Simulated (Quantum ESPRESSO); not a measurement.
# O K ELNES/XANES of Ca3SnO (Pm-3m) from DFT

What does one-electron theory with a core hole give for the O K edge of Ca3SnO (Pm-3m)?

Method: X-ray absorption near-edge structure, plane-wave PAW LDA, one-electron final states by a Lanczos continued fraction, in Quantum ESPRESSO 7.5.

### 1. Set-up

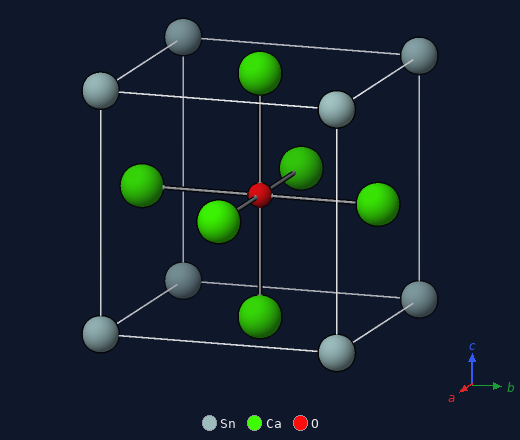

The starting structure, seen slightly off an axis (tin teal, calcium green, oxygen red). Some periodic images of atoms are drawn too.

### 2. Ground state of the crystal

A plain self-consistent run shows whether there is a gap, which decides the set-up of the core-hole run.

scf.in

```
&control
   calculation='scf', prefix='x', pseudo_dir='../pp', outdir='tmp', tprnfor=.true.
/
&system
   ibrav=0, nat=5, ntyp=3, nbnd=31
   ecutwfc=50, ecutrho=360
   occupations='smearing', smearing='mv', degauss=0.015
/
&electrons
   conv_thr=5.0e-08, electron_maxstep=120
   mixing_beta=0.5
/
ATOMIC_SPECIES
Sn 1.0 Sn.lda-dn-kjpaw.UPF
Ca 1.0 Ca.lda-spn-kjpaw.UPF
O3 1.0 O.lda-n-kjpaw.UPF
CELL_PARAMETERS angstrom
  4.83400000 0.00000000 0.00000000
  0.00000000 4.83400000 0.00000000
  0.00000000 0.00000000 4.83400000
ATOMIC_POSITIONS crystal
Sn   0.00000000 0.00000000 0.00000000
Ca   0.50000000 0.50000000 0.00000000
Ca   0.50000000 0.00000000 0.50000000
Ca   0.00000000 0.50000000 0.50000000
O3   0.50000000 0.50000000 0.50000000
K_POINTS automatic
6 6 6 0 0 0
```

Sn.lda-dn-kjpaw.ld1.in

```
&input
   title='Sn', zed=50., rel=1, iswitch=3, dft='PZ',
   config='[Kr] 5s2 5p2 4d10'
/
&inputp
   file_pseudopw='Sn.lda-dn-kjpaw.UPF', author='',
   lpaw=.true.,
   pseudotype=3,
   lloc=-1,
   rcloc=1.9,
   which_augfun='PSQ',
   rmatch_augfun_nc=.true.,
   nlcc=.true.,
   new_core_ps=.true.,
   rcore=1.2,
   tm=.true.,
   lgipaw_reconstruction=.true., use_paw_as_gipaw=.true.
/
6
5S  1  0  2.00  0.00  1.80  2.00  0.0
5S  1  0  0.00  3.00  1.80  2.00  0.0
5P  2  1  2.00  0.00  2.00  2.30  0.0
5P  2  1  0.00  6.00  2.00  2.30  0.0
4D  3  2 10.00  0.00  1.30  1.60  0.0
4D  3  2  0.00  4.50  1.30  1.60  0.0
```

Ca.lda-spn-kjpaw.ld1.in

```
&input
   title='Ca', zed=20., rel=1, iswitch=3, dft='PZ',
   config='[Ar] 4s2 4p0 3d-1'
/
&inputp
   file_pseudopw='Ca.lda-spn-kjpaw.UPF', author='',
   lpaw=.true.,
   pseudotype=3,
   lloc=-1,
   rcloc=1.5,
   which_augfun='PSQ',
   rmatch_augfun_nc=.true.,
   nlcc=.true.,
   new_core_ps=.true.,
   rcore=1.0,
   tm=.true.,
   lgipaw_reconstruction=.true., use_paw_as_gipaw=.true.
/
6
3S  1  0  2.00  0.00  1.20  1.30  0.0
4S  2  0  2.00  0.00  1.20  1.30  0.0
3P  2  1  6.00  0.00  1.40  1.60  0.0
4P  3  1  0.00  0.00  1.40  1.60  0.0
3D  3  2  0.00  0.05  1.20  1.70  0.0
3D  3  2  0.00  1.00  1.20  1.70  0.0
```

O.lda-n-kjpaw.ld1.in

```
&input
   title='O', zed=8., rel=1, iswitch=3, dft='PZ',
   config='[He] 2s2 2p4'
/
&inputp
   file_pseudopw='O.lda-n-kjpaw.UPF', author='',
   lpaw=.true.,
   pseudotype=3,
   lloc=-1,
   rcloc=1.1,
   which_augfun='PSQ',
   rmatch_augfun_nc=.true.,
   nlcc=.true.,
   new_core_ps=.true.,
   rcore=0.7,
   tm=.true.,
   lgipaw_reconstruction=.true., use_paw_as_gipaw=.true.
/
4
2S  1  0  2.00  0.00  1.00  1.30  0.0
2S  1  0  0.00  1.00  1.00  1.30  0.0
2P  2  1  4.00  0.00  0.90  1.35  0.0
2P  2  1  0.00  0.05  0.90  1.35  0.0
```

Run with:

```
OMP_NUM_THREADS=1 mpirun --oversubscribe --bind-to none -np 4 pw.x -nk 4 -in scf.in > scf.out
```

Output:

```text
     [... banner and references ...]
using ibrav=0 with symmetry is DISCOURAGED, use correct ibrav instead

     G-vector sticks info
     --------------------

     Using Slab Decomposition

     bravais-lattice index     =            0
     lattice parameter (alat)  =       9.1349  a.u.
     unit-cell volume          =     762.2835 (a.u.)^3
     number of atoms/cell      =            5
     number of atomic types    =            3
     number of electrons       =        50.00
     number of Kohn-Sham states=           31
     kinetic-energy cutoff     =      50.0000  Ry
     charge density cutoff     =     360.0000  Ry
     scf convergence threshold =      5.0E-08
     mixing beta               =       0.5000
     number of iterations used =            8  plain     mixing
     Exchange-correlation= SLA  PZ   NOGX NOGC
                           (   1   1   0   0   0   0   0)

     celldm(1)=   9.134936  celldm(2)=   0.000000  celldm(3)=   0.000000
     celldm(4)=   0.000000  celldm(5)=   0.000000  celldm(6)=   0.000000

     crystal axes: (cart. coord. in units of alat)
               a(1) = (   1.000000   0.000000   0.000000 )
               a(2) = (   0.000000   1.000000   0.000000 )
               a(3) = (   0.000000   0.000000   1.000000 )

     reciprocal axes: (cart. coord. in units 2 pi/alat)
               b(1) = (  1.000000  0.000000  0.000000 )
               b(2) = (  0.000000  1.000000  0.000000 )
               b(3) = (  0.000000  0.000000  1.000000 )

     PseudoPot. #1 for Sn:     Pseudo is Projector augmented-wave + core cor, Zval = 14.0

     PseudoPot. #2 for Ca:     Pseudo is Projector augmented-wave + core cor, Zval = 10.0

     ../pp/O.lda-n-kjpaw.UPF
     Pseudo is Projector augmented-wave + core cor, Zval =  6.0
     Shape of augmentation charge: PSQ
     Using radial grid of 1095 points,  4 beta functions with:
                l(1) =   0
                l(2) =   0
                l(3) =   1
                l(4) =   1
     Q(r) pseudized with 0 coefficients

     atomic species   valence    mass     pseudopotential
     Sn               14.00     1.00000     Sn( 1.00)
     Ca               10.00     1.00000     Ca( 1.00)
     O3                6.00     1.00000     O ( 1.00)

     48 Sym. Ops., with inversion, found

   Cartesian axes

     site n.     atom                  positions (alat units)
         1        Sn     tau(   1) = (   0.0000000   0.0000000   0.0000000  )
         2        Ca     tau(   2) = (   0.5000000   0.5000000   0.0000000  )
         3        Ca     tau(   3) = (   0.5000000   0.0000000   0.5000000  )
         4        Ca     tau(   4) = (   0.0000000   0.5000000   0.5000000  )
         5        O3     tau(   5) = (   0.5000000   0.5000000   0.5000000  )

     number of k points=    20  Marzari-Vanderbilt smearing, width (Ry)=  0.0150
                       cart. coord. in units 2pi/alat
        k(    1) = (   0.0000000   0.0000000   0.0000000), wk =   0.0092593
        k(    2) = (   0.0000000   0.0000000   0.1666667), wk =   0.0555556
        k(    3) = (   0.0000000   0.0000000   0.3333333), wk =   0.0555556
        k(    4) = (   0.0000000   0.0000000  -0.5000000), wk =   0.0277778
        k(    5) = (   0.0000000   0.1666667   0.1666667), wk =   0.1111111
[...]
k(   18) = (   0.3333333   0.3333333  -0.5000000), wk =   0.1111111
        k(   19) = (   0.3333333  -0.5000000  -0.5000000), wk =   0.0555556
        k(   20) = (  -0.5000000  -0.5000000  -0.5000000), wk =   0.0092593

     Dense  grid:    87703 G-vectors     FFT dimensions: (  60,  60,  60)

     Smooth grid:    36377 G-vectors     FFT dimensions: (  45,  45,  45)

     Initial potential from superposition of free atoms

     starting charge      49.9863, renormalised to      50.0000
     Starting wfcs are   37 randomized atomic wfcs
     Checking if some PAW data can be deallocated...

[...]
iteration # 13     ecut=    50.00 Ry     beta= 0.50
     Davidson diagonalization with overlap
     ethr =  5.15E-10,  avg # of iterations =  2.9

     total energy              =    -863.12804314 Ry
     estimated scf accuracy    <       0.00000008 Ry

     iteration # 14     ecut=    50.00 Ry     beta= 0.50
     Davidson diagonalization with overlap
     ethr =  1.61E-10,  avg # of iterations =  4.0

     End of self-consistent calculation

          k = 0.0000 0.0000 0.0000 (  4553 PWs)   bands (ev):

   -31.8253 -31.7358 -31.7358 -13.2872 -13.2872 -13.2872 -13.0275 -13.0275
   -13.0275 -12.8995 -12.8995 -12.8995 -11.2706 -11.2706 -11.2706 -11.2639
   -11.2639  -9.3976   1.5018   4.9810   4.9810   4.9810   9.0686   9.0686
     9.2201   9.2201   9.2201   9.8051   9.8051   9.8051  11.0041

          k = 0.0000 0.0000 0.1667 (  4553 PWs)   bands (ev):

   -31.8200 -31.7409 -31.7357 -13.2853 -13.2731 -13.2731 -13.0333 -13.0333
   -13.0309 -12.9523 -12.9099 -12.9099 -11.2706 -11.2684 -11.2684 -11.2627
[...]
8.7997   9.2703   9.8916   9.9089  10.4149  10.4149  11.8916

          k = 0.0000 0.0000 0.3333 (  4556 PWs)   bands (ev):

[...]
8.4090   9.7887  10.1036  10.6060  11.3423  11.3423  12.3484

          k = 0.0000 0.0000-0.5000 (  4524 PWs)   bands (ev):

[...]
8.2721  10.1676  10.2437  11.3828  11.6623  12.2113  12.2113

          k = 0.0000 0.1667 0.1667 (  4557 PWs)   bands (ev):

[...]
8.6113   9.5854  10.0516  10.4612  10.6126  10.6423  12.2503

          k = 0.0000 0.1667 0.3333 (  4551 PWs)   bands (ev):

[...]
k = 0.0000 0.1667-0.5000 (  4540 PWs)   bands (ev):

[...]
k = 0.0000 0.3333 0.3333 (  4558 PWs)   bands (ev):

[...]
k = 0.0000 0.3333-0.5000 (  4538 PWs)   bands (ev):

[...]
k = 0.0000-0.5000-0.5000 (  4540 PWs)   bands (ev):

[...]
k = 0.1667 0.1667 0.1667 (  4566 PWs)   bands (ev):

[...]
k = 0.1667 0.1667 0.3333 (  4542 PWs)   bands (ev):

[...]
k = 0.1667 0.1667-0.5000 (  4562 PWs)   bands (ev):

[...]
k = 0.1667 0.3333 0.3333 (  4546 PWs)   bands (ev):

[...]
k = 0.1667 0.3333-0.5000 (  4542 PWs)   bands (ev):

[...]
k = 0.1667-0.5000-0.5000 (  4536 PWs)   bands (ev):

[...]
k = 0.3333 0.3333 0.3333 (  4548 PWs)   bands (ev):

[...]
k = 0.3333 0.3333-0.5000 (  4540 PWs)   bands (ev):

[...]
7.6777  10.4296  10.4755  10.5883  11.4360  11.4975  12.7278

          k = 0.3333-0.5000-0.5000 (  4568 PWs)   bands (ev):

[...]
7.6991  10.1640  10.3652  10.3652  11.5972  11.5973  11.8189

          k =-0.5000-0.5000-0.5000 (  4632 PWs)   bands (ev):

   -31.7643 -31.7643 -31.7643 -13.8673 -13.2328 -13.2328 -13.2328 -12.9066
   -12.9066 -12.9066 -12.8871 -12.8871 -11.2719 -11.2719 -11.2719 -11.2574
   -11.2574  -8.4471   2.4459   3.7825   3.7825   3.7825   7.5685   7.5685
     7.5685  10.0565  10.0565  10.0566  11.6860  11.6860  11.6861

     the Fermi energy is     9.1138 ev

!    total energy              =    -863.12804315 Ry
     total all-electron energy =    -16566.782753 Ry
     estimated scf accuracy    <          5.6E-09 Ry
     smearing contrib. (-TS)   =       0.00018814 Ry
     internal energy E=F+TS    =    -863.12823129 Ry

     The total energy is F=E-TS. E is the sum of the following terms:
     one-electron contribution =    -142.12937054 Ry
     hartree contribution      =      95.64423706 Ry
     xc contribution           =     -90.82702539 Ry
     ewald contribution        =    -275.59406146 Ry
     one-center paw contrib.   =    -450.22201096 Ry

     convergence has been achieved in  14 iterations

     Forces acting on atoms (cartesian axes, Ry/au):

     atom    1 type  1   force =     0.00000000    0.00000000    0.00000000
     atom    2 type  2   force =     0.00000000    0.00000000    0.00000000
     atom    3 type  2   force =     0.00000000    0.00000000    0.00000000
     atom    4 type  2   force =     0.00000000    0.00000000    0.00000000
     atom    5 type  3   force =     0.00000000    0.00000000    0.00000000

     Total force =     0.000000     Total SCF correction =     0.000000

     XML data file, charge density, pseudopotentials, collected wavefunctions

=------------------------------------------------------------------------------=
   JOB DONE.
=------------------------------------------------------------------------------=
```

Wall time 25 s (4 MPI ranks of Arm Neoverse V2, shared host); peak memory 0.18 GiB; 98 s of CPU time.

Absorbing atoms carry a label of their own (element plus a letter or digit), as the spectrum program needs them as separate species.

The mesh shows no gap, so the system is treated as a metal and the core electron is put at the Fermi level (neutral cell).

### 3. Spectrum without a core hole, O atom 5

Without a hole the spectrum is the empty density of states of the right symmetry on the absorber, weighted by matrix elements. It needs only the small cell and serves as the baseline.

The absorber has 6 Ca at 2.42 Å (octahedral, site symmetry m-3m).

xspectra.in

```
&input_xspectra
   calculation='xanes_dipole', edge='K'
   prefix='x', outdir='tmp', xiabs=3, xe0=9.1138
   xonly_plot=.false., x_save_file='xanes.sav'
   xniter=3000, xcheck_conv=20, xerror=0.005
   xcoordcrys=.false., xepsilon(1)=1, xepsilon(2)=0, xepsilon(3)=0
/
&plot
   xnepoint=413, xemin=-10, xemax=45, terminator=.true., cut_occ_states=.true.
   xgamma=0.4
/
&pseudos
   filecore='../O.wfc'
/
&cut_occ
   cut_desmooth=0.1, cut_stepl=0.05, cut_stepu=0.05, cut_ierror=1e-5
/
6 6 6 0 0 0
```

Run with:

```
OMP_NUM_THREADS=1 mpirun --oversubscribe --bind-to none -np 4 xspectra.x -nk 4 -in xspectra.in > xspectra.out
```

Output:

```text
     [... banner and references ...]
Reading input_file

     calculation: xanes_dipole

     xepsilon  [cartesian coordinates]:   1.000000   0.000000   0.000000

     xonly_plot: FALSE
        => complete calculation: Lanczos + spectrum plot

     filecore (core-wavefunction file): ../O.wfc

     main plot parameters:
        cut_occ_states: TRUE
        gamma_mode:  constant
        -> using xgamma [eV]:  0.40
        xemin [eV]: -10.00
        xemax [eV]:  45.00
        xnepoint:  413
        xe0 [eV]:   9.113800 (energy zero read in input file)

[...]
Results of STEP 1 successfully written in x_save_file
     x_save_file name:
     ->  xanes.sav
     x_save_file version:  2

     ... End STEP 1 ...

     ... Begin STEP 2 ...

     The spectrum is calculated using the following parameters:
        xe0 [eV]:    9.1138
        the occupied states are elimintate from the spectrum
        xemin [eV]: -10.00
        xemax [eV]:  45.00
        xnepoint:  413
        constant broadening parameter [eV]:    0.400
        Core level energy [eV]:  -543.1
         (from electron binding energy of neutral atoms in X-ray data booklet)

     Cross-section successfully written in xanes.dat

     ... End STEP 2 ...

                                END JOB XSpectra
```

Wall time 57 s (4 MPI ranks); peak memory 0.14 GiB.

The O K spectrum, O atom 5, no core hole (energy from the energy zero of the input (xe0, at the border of filled and empty states); intensity scaled to a mean of 1 over the first 20 eV; the points at xe0, where the cut of filled states can leave a spike, are interpolated):

```
E (eV)  intensity
  -2.0       0.05
  -0.5       0.12
   1.0       0.73
   2.5       1.14
   4.0       1.02
   5.5       2.58
   7.0       1.14
   8.5       1.05
  10.0       0.65
  11.5       0.57
  13.0       0.63
  14.5       0.84
  16.0       0.80
  17.5       0.87
  19.0       0.70
  20.5       0.92
  22.0       0.86
  23.5       0.80
  25.0       0.69
  26.5       0.79
  28.0       0.62
  29.5       0.82
  31.0       0.86
```

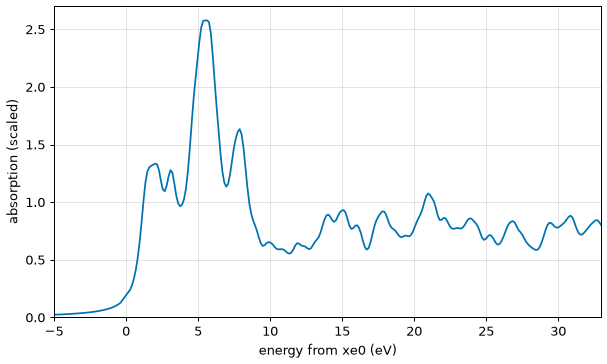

The O K edge, O atom 5, no core hole: main maxima at 2.0, 5.6 and 7.9 eV.

Main maxima below 24 eV (height): 2.0 eV (1.33), 3.1 eV (1.28), 5.6 eV (2.58), 7.9 eV (1.63), 15.1 eV (0.93) and 21.0 eV (1.08). A K edge sees empty p states on the absorber.

### 4. Another broadening

The final state's lifetime shortens with energy, so measured features broaden above the edge; the saved Lanczos coefficients are redrawn with a width that grows.

xspectra_plot.in

```
&input_xspectra
   calculation='xanes_dipole', edge='K'
   prefix='x', outdir='tmp', xiabs=3, xe0=9.1138
   xonly_plot=.true., x_save_file='xanes.sav'
   xniter=3000, xcheck_conv=20, xerror=0.005
   xcoordcrys=.false., xepsilon(1)=1, xepsilon(2)=0, xepsilon(3)=0
/
&plot
   xnepoint=413, xemin=-10, xemax=45, terminator=.true., cut_occ_states=.true.
   gamma_mode='variable', gamma_energy(1)=4, gamma_energy(2)=25, gamma_value(1)=0.3, gamma_value(2)=2.5
/
&pseudos
   filecore='../O.wfc'
/
&cut_occ
   cut_desmooth=0.1, cut_stepl=0.05, cut_stepu=0.05, cut_ierror=1e-5
/
6 6 6 0 0 0
```

Run with:

```
OMP_NUM_THREADS=1 xspectra.x -in xspectra_plot.in > xspectra_plot.out
```

Output:

```text
     [... banner and references ...]
Reading input_file
     -------------------------------------------------------------------------

     calculation: xanes_dipole

     xonly_plot: TRUE
        => only the spectrum plot

     main plot parameters:
        cut_occ_states: TRUE
        gamma_mode:  variable
        -> first, constant up to point ( 4.00, 0.30) [eV]
        -> then, linear up to point (25.00, 2.50) [eV]
        -> finally, constant up to xemax
        xemin [eV]: -10.00
        xemax [eV]:  45.00
        xnepoint:  413
[...]
xemin [eV]: -10.00
        xemax [eV]:  45.00
        xnepoint:  413
        energy-dependent broadening parameter:
         -> first, constant up to point ( 4.00, 0.30) [eV]
         -> then, linear up to point (25.00, 2.50) [eV]
         -> finally, constant up to xemax
        Core level energy [eV]:  -543.1
         (from electron binding energy of neutral atoms in X-ray data booklet)

     Cross-section successfully written in xanes.dat

     -------------------------------------------------------------------------
                                END JOB XSpectra
     -------------------------------------------------------------------------
[key lines of the parts left out:]
Fermi level [eV]:   9.2703
```

Elapsed: 2.4 s, on 1 MPI rank; peak memory 0.05 GiB.

With a Lorentzian half width 0.3 eV up to 4 eV, rising linearly to 2.5 eV at 25 eV, the maxima are 2.1 eV (1.42), 3.1 eV (1.38), 5.4 eV (2.50), 7.8 eV (1.40) and 21.0 eV (0.80).

### 5. Supercell without a hole, the energy reference

The photon energy needs a difference of total energies, so the cell and mesh of the coming hole run are first run without a hole.

scf.in

```
&control
   calculation='scf', prefix='x', pseudo_dir='../pp', outdir='tmp', tprnfor=.true.
/
&system
   ibrav=0, nat=10, ntyp=3, nbnd=62
   ecutwfc=50, ecutrho=360
   occupations='smearing', smearing='mv', degauss=0.015
/
&electrons
   conv_thr=1.0e-07, electron_maxstep=120
   mixing_beta=0.5
/
ATOMIC_SPECIES
Sn 1.0 Sn.lda-dn-kjpaw.UPF
Ca 1.0 Ca.lda-spn-kjpaw.UPF
O 1.0 O.lda-n-kjpaw.UPF
CELL_PARAMETERS angstrom
  4.83400000 0.00000000 4.83400000
  0.00000000 4.83400000 4.83400000
  0.00000000 -4.83400000 4.83400000
ATOMIC_POSITIONS crystal
Sn   0.00000000 0.00000000 0.00000000
Sn   0.00000000 0.50000000 0.50000000
Ca   0.50000000 0.00000000 0.50000000
Ca   0.50000000 0.50000000 0.00000000
Ca   0.50000000 0.00000000 0.00000000
Ca   0.50000000 0.50000000 0.50000000
Ca   0.00000000 0.50000000 0.00000000
Ca   0.00000000 0.00000000 0.50000000
O    0.50000000 0.25000000 0.75000000
O    0.50000000 0.75000000 0.25000000
K_POINTS automatic
5 5 5 0 0 0
```

Run with:

```
OMP_NUM_THREADS=1 mpirun --oversubscribe --bind-to none -np 4 pw.x -nk 4 -in scf.in > scf.out
```

Output:

```text
     [... banner and references ...]
[banner, memory and clock lines left out]
Found identity + (  0.0000 -0.5000 -0.5000) symmetry
     This is a supercell, fractional translations are disabled
     using ibrav=0 with symmetry is DISCOURAGED, use correct ibrav instead

     G-vector sticks info

     bravais-lattice index     =            0
     lattice parameter (alat)  =      12.9188  a.u.
     unit-cell volume          =    1524.5671 (a.u.)^3
[...]
atom    1 type  1   force =     0.00000000   -0.00000000   -0.00000000
     atom    2 type  1   force =     0.00000000   -0.00000000    0.00000000
     atom    3 type  2   force =    -0.00000000    0.00000000    0.00000000
[...]
atom    9 type  3   force =     0.00000000    0.00000000   -0.00000000
     atom   10 type  3   force =    -0.00000000   -0.00000000    0.00000000

     Total force =     0.000000     Total SCF correction =     0.000000

     XML data file, charge density, pseudopotentials, collected wavefunctions
[key lines of the parts left out:]
!    total energy              =   -1726.25770336 Ry
the Fermi energy is     9.1839 ev
convergence has been achieved in  13 iterations
```

Run time: 65 s. Hardware: 4 MPI ranks; peak memory 0.36 GiB.

Reference energy: -450805.146 eV with the cores included.

[end of part 1 of 3]

[Banner, clock and machine lines of the logs are left out without a mark of their own.]

[Logs are printed without paths, hosts, clocks, repeated set-up lines and the standing remarks that a program may print on its own settings, such as how far it seeks lower states.]

[Hosts, paths, dates, database ids (printed as entryN), source tags and the programs' standing remarks are cut or masked in the printed files.]

[Lists of maxima count a maximum above −3 eV only where it reaches 4 % of the highest in the window and stands out from its surroundings by 2 % of it (1.5 % where it reaches 55 %); shoulders and weaker maxima are passed over, and of the rest the first, up to two pre-edge ones and the few strongest are named.]
